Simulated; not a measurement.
## GaSiH$_{6}$Br: single-point calculation

The run: single-point calculation of GaSiH$_{6}$Br. Method and program: RKS SPW92 (LDA)/def2-TZVPP.

The geometry is the reactant side of a reaction. The reaction was set up to form Ga1–Si6 and Br2–H5 and to break Ga1–Br2 and H5–Si6 (atoms counted from 1 in the order of the input); sticks are drawn by distance alone. The geometry comes from this level: PBE0-D4/def2-TZVP.

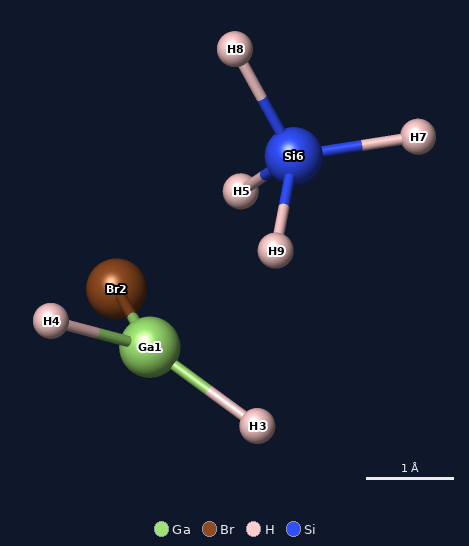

Fig. 1: The structure (ball-and-stick view, seen at a tilt; atoms are numbered from 1 in the order of the input). Sticks mark near contacts. Bond lengths as drawn: Br–Ga 2.31 Å, Ga–H 1.56 Å and H–Si 1.48 to 1.51 Å.

Input file
```yaml
crystal:
  periodic: [false, false, false]
  atoms:
    - {symbol: Ga, position_ang: [-1.106097, -1.329290, -0.058392]}
    - {symbol: Br, position_ang: [-3.245318, -0.545920, 0.323102]}
    - {symbol: H, position_ang: [-0.704957, -1.484090, -1.557401]}
    - {symbol: H, position_ang: [-0.353633, -1.865422, 1.198148]}
    - {symbol: H, position_ang: [-0.329794, 0.646630, 0.115588]}
    - {symbol: Si, position_ang: [1.117144, 1.051871, 0.016359]}
    - {symbol: H, position_ang: [1.212561, 2.035925, -1.085528]}
    - {symbol: H, position_ang: [1.488516, 1.648088, 1.319370]}
    - {symbol: H, position_ang: [1.921676, -0.157693, -0.271248]}
basis:
  gaussian: {orbitals: def2-TZVPP}
hamiltonian: {xc: lda}
```

Launch command:
```bash
dft run in.yaml --threads 8 --pin off --events-out ev --progress --plain --max-ram 19148MiB
```

What the program printed
```
Functional definition: SPW92
  name "SPW92"
  cite "Dirac, Proc. Camb. Phil. Soc. 26, 376 (1930) doi:10.1017/S0305004100016108"
  cite "Slater, Phys. Rev. 81, 385 (1951) doi:10.1103/PhysRev.81.385"
  cite "Perdew & Wang, Phys. Rev. B 45, 13244 (1992) doi:10.1103/PhysRevB.45.13244"
  exchange = slater_x
  correlation = pw_c
1386 factors; their error is unknown
mean field evaluation 1: about -130185.6481 eV, gradient 4.3e1 eV
mean field evaluation 2: about -130184.8514 eV, gradient 6.2e1 eV
mean field evaluation 4: about -130188.0622 eV, gradient 2.4e0 eV
mean field evaluation 8: about -130188.0784 eV, gradient 2.0e-2 eV
mean field -130188.02833748 eV, -4784.3217967873 hartree, gradient 8.8e-5 eV, S^2 0.000000; 0 other end points of the search recorded, 0 dependent functions left out
reference -130188.02838179 eV, -4784.3217984156 hartree; 43, 43 occupied and 179, 179 virtual orbitals, 1386 factors
Total energy: -130188.02838179 eV, -4784.3217984156 hartree
```

Key numbers

```tsv
quantity	value
outcome	converged
total energy	−130188.0284 eV
SCF solution under orbital rotations	stable
hardware	8 threads of Arm Neoverse V2, 23 GiB of memory available, shared host
wall time	0.6 s (CPU time 3.5 s)
peak memory	0.45 GiB
```
